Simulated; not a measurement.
Geometry relaxation of H$_{2}$O

The run: geometry relaxation of H$_{2}$O. Method and program: RKS PBE0-D4/def2-TZVP.

Figures and captions count atoms from 1; the log counts them from 0 in places.

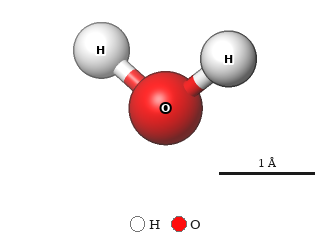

Fig. 1: The structure as given in the input (ball-and-stick view, seen at a tilt).

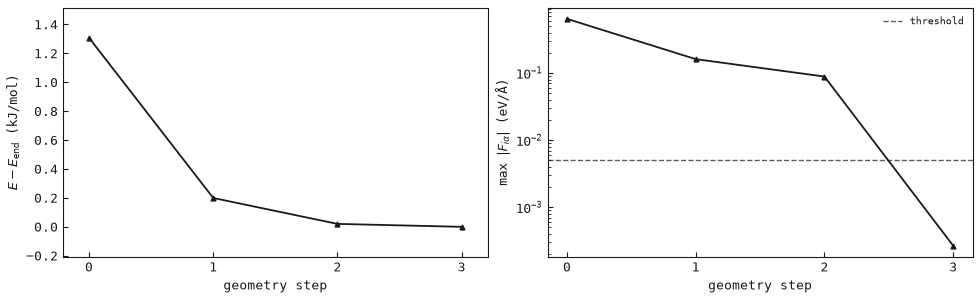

Fig. 2: Progress of the relaxation, step by step (the first geometry is step 0 here and step 1 in the log).

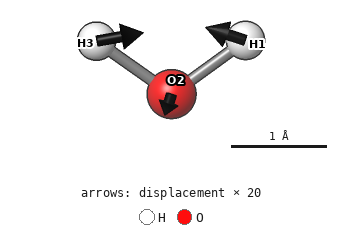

Fig. 3: The starting structure with the displacements as black arrows, magnified 20 times (ball-and-stick view, seen at a tilt). The two geometries are laid on each other by the best rigid fit. The atom that moves furthest after the best rigid fit is H3 (0.026 Å). Largest moves by element: H 0.026 Å, O 0.012 Å. Among the contacts that change: O2–H3 0.973 → 0.960 Å. Among the angles that change: H1–O2–H3 108.4° → 105.1°. The energy falls by 1.31 kJ/mol in 3 geometry steps. The largest force component goes from 0.64 to 0.00027 eV/Å. (Atoms are counted from 1 in the order of the input.)

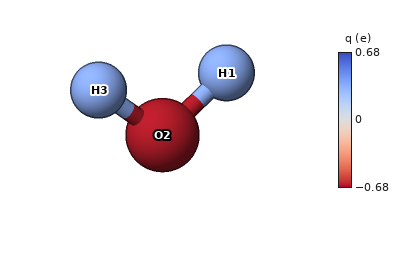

Fig. 4: Mulliken charges, as the colour of each atom (ball-and-stick view, seen at a tilt; atoms are numbered from 1 in the order of the input; Mulliken charges depend strongly on the basis). By element: H +0.32 and O −0.65 e.

These pictures come from the run below.

### Input file
```yaml
crystal:
  periodic: [false, false, false]
  atoms:
    - {symbol: H, position_ang: [-0.467680, 1.969542, 0.902751]}
    - {symbol: O, position_ang: [-0.933303, 1.133303, 1.004522]}
    - {symbol: H, position_ang: [-0.695227, 0.752474, 1.867896]}
basis:
  gaussian: {orbitals: def2-TZVP}
hamiltonian: {xc: pbe0, dispersion: d4}
relax: {f_tol: 0.005, max_steps: 200}
```

Launched with:
```bash
dft run in.yaml --threads 8 --pin off --events-out ev --progress --plain --max-ram 19148MiB
```

### The program's output
```
Functional definition: PBE0
  name "PBE0"
  cite "Adamo & Barone, J. Chem. Phys. 110, 6158 (1999) doi:10.1063/1.478522"
  cite "Perdew, Burke & Ernzerhof, Phys. Rev. Lett. 77, 3865 (1996) doi:10.1103/PhysRevLett.77.3865"
  parent pbe
  parameter a = 0.25
  parameter kappa = 0.804
  parameter beta = 0.06672455060314922
  exchange = (1 - a)*pbe_x(kappa = kappa, mu = beta*pi^2/3) + a*exact_x
  correlation = pbe_c(beta = beta)
239 factors; their error is unknown
mean field evaluation 1: about -2074.4049 eV, gradient 5.0e1 eV
mean field evaluation 2: about -2069.4895 eV, gradient 7.3e1 eV
mean field evaluation 4: about -2078.3157 eV, gradient 1.7e-1 eV
mean field evaluation 8: about -2078.3195 eV, gradient 2.5e-1 eV
mean field -2078.31951222 eV, -76.3768333385 hartree, gradient 2.2e-5 eV, S^2 0.000000; 0 other end points of the search recorded, 0 dependent functions left out
the calculation of the forces begins
reference -2078.31952627 eV, -76.3768338550 hartree; 5, 5 occupied and 38, 38 virtual orbitals, 239 factors
relax step   1: F+E_penalty+E_count = -2078.32377447 eV  Δ(F+E_penalty+E_count) = +0.000e0 eV  max|allowed force component| = 6.425e-1 eV/Å  Δτ_max = 0.0000 Å  (24 SCF iters, accepted)
these checks for a lower state are left out or cut short: starts, cluster_reference, orbital_swaps, neighbouring_geometries, increment
239 factors; their error is unknown
mean field evaluation 16: about -2078.3257 eV, gradient 1.0e0 eV
mean field -2078.33101627 eV, -76.3772561045 hartree, gradient 1.2e-5 eV, S^2 0.000000; 0 other end points of the search recorded, 0 dependent functions left out
the calculation of the forces begins
reference -2078.33103021 eV, -76.3772566170 hartree; 5, 5 occupied and 38, 38 virtual orbitals, 239 factors
relax step   2: F+E_penalty+E_count = -2078.33526439 eV  Δ(F+E_penalty+E_count) = -1.149e-2 eV  max|allowed force component| = 1.612e-1 eV/Å  Δτ_max = 0.0156 Å  (27 SCF iters, accepted)
these checks for a lower state are left out or cut short: starts, cluster_reference, orbital_swaps, neighbouring_geometries, increment
239 factors; their error is unknown
mean field -2078.33285899 eV, -76.3773238231 hartree, gradient 1.2e-5 eV, S^2 0.000000; 0 other end points of the search recorded, 0 dependent functions left out
the calculation of the forces begins
reference -2078.33287305 eV, -76.3773243398 hartree; 5, 5 occupied and 38, 38 virtual orbitals, 239 factors
relax step   3: F+E_penalty+E_count = -2078.33712209 eV  Δ(F+E_penalty+E_count) = -1.858e-3 eV  max|allowed force component| = 8.868e-2 eV/Å  Δτ_max = 0.0103 Å  (26 SCF iters, accepted)
these checks for a lower state are left out or cut short: starts, cluster_reference, orbital_swaps, neighbouring_geometries, increment
239 factors; their error is unknown
mean field evaluation 32: about -2078.3294 eV, gradient 3.3e-1 eV
mean field -2078.33307679 eV, -76.3773318272 hartree, gradient 1.2e-5 eV, S^2 0.000000; 0 other end points of the search recorded, 0 dependent functions left out
the calculation of the forces begins
reference -2078.33309079 eV, -76.3773323419 hartree; 5, 5 occupied and 38, 38 virtual orbitals, 239 factors
relax step   4: F+E_penalty+E_count = -2078.33733261 eV  Δ(F+E_penalty+E_count) = -2.105e-4 eV  max|allowed force component| = 2.666e-4 eV/Å  Δτ_max = 0.0019 Å  (27 SCF iters, accepted)
239 factors; their error is unknown
mean field -2078.33307679 eV, -76.3773318272 hartree, gradient 1.2e-5 eV, S^2 0.000000; 1 other end points of the search recorded, 0 dependent functions left out
the calculation of the forces begins
reference -2078.33309079 eV, -76.3773323419 hartree; 5, 5 occupied and 38, 38 virtual orbitals, 239 factors
Total energy: -2078.33734662 eV, -76.3774887406 hartree
Atom 0 at    -0.466301     1.955822     0.920790 Å, force    -0.000028    -0.000167     0.000139 eV/Å
Atom 1 at    -0.941131     1.125631     0.999001 Å, force     0.000032    -0.000061     0.000128 eV/Å
Atom 2 at    -0.688778     0.773866     1.855378 Å, force    -0.000004     0.000229    -0.000267 eV/Å
Dipole moment:     0.268133     0.176410     0.286932 e Å
```

### Trajectory as extended XYZ (Å, eV, eV/Å), 4 frames, from step=1 to step=4
```
3
Properties=species:S:1:pos:R:3:forces:R:3 step=1 energy=-2078.32377
H    -0.4677    1.9695    0.9028    0.0015  -0.2387   0.2731
O    -0.9333    1.1333    1.0045    0.0282  -0.2810   0.3694
H    -0.6952    0.7525    1.8679   -0.0297   0.5198  -0.6425
3
Properties=species:S:1:pos:R:3:forces:R:3 step=2 energy=-2078.33526
H    -0.4675    1.9610    0.9127    0.0442  -0.0374   0.1226
O    -0.9364    1.1293    1.0034   -0.0852  -0.1238  -0.0146
H    -0.6923    0.7650    1.8591    0.0411   0.1612  -0.1080
3
Properties=species:S:1:pos:R:3:forces:R:3 step=3 energy=-2078.33712
H    -0.4656    1.9565    0.9212   -0.0568  -0.0887  -0.0026
O    -0.9423    1.1248    0.9978    0.0863   0.0674   0.0804
H    -0.6883    0.7740    1.8561   -0.0295   0.0213  -0.0777
3
Properties=species:S:1:pos:R:3:forces:R:3 step=4 energy=-2078.33733
H    -0.4663    1.9558    0.9208    0.0000  -0.0002   0.0001
O    -0.9411    1.1256    0.9990    0.0000  -0.0001   0.0001
H    -0.6888    0.7739    1.8554    0.0000   0.0002  -0.0003
```

### Summary

| quantity | value |
| --- | --- |
| outcome | converged |
| total energy | −2078.3373 eV |
| mean-field energy | −2078.3331 eV |
| dispersion energy | −0.0043 eV |
| SCF solution under orbital rotations | stable |
| largest force (length of the vector) at the end | under 0.001 eV/Å |
| dipole moment | 2.07 D |
| hardware | 8 threads of AMD EPYC, 31 GiB of memory available, shared host |
| peak memory | 0.52 GiB |

Timing: the PBE0-D4/def2-TZVP relaxation behind this (3 atoms in its input) took 0.25 s of wall time on 8 threads of AMD EPYC 9R45. The machine was shared, so the time is rough. The program was a development build.
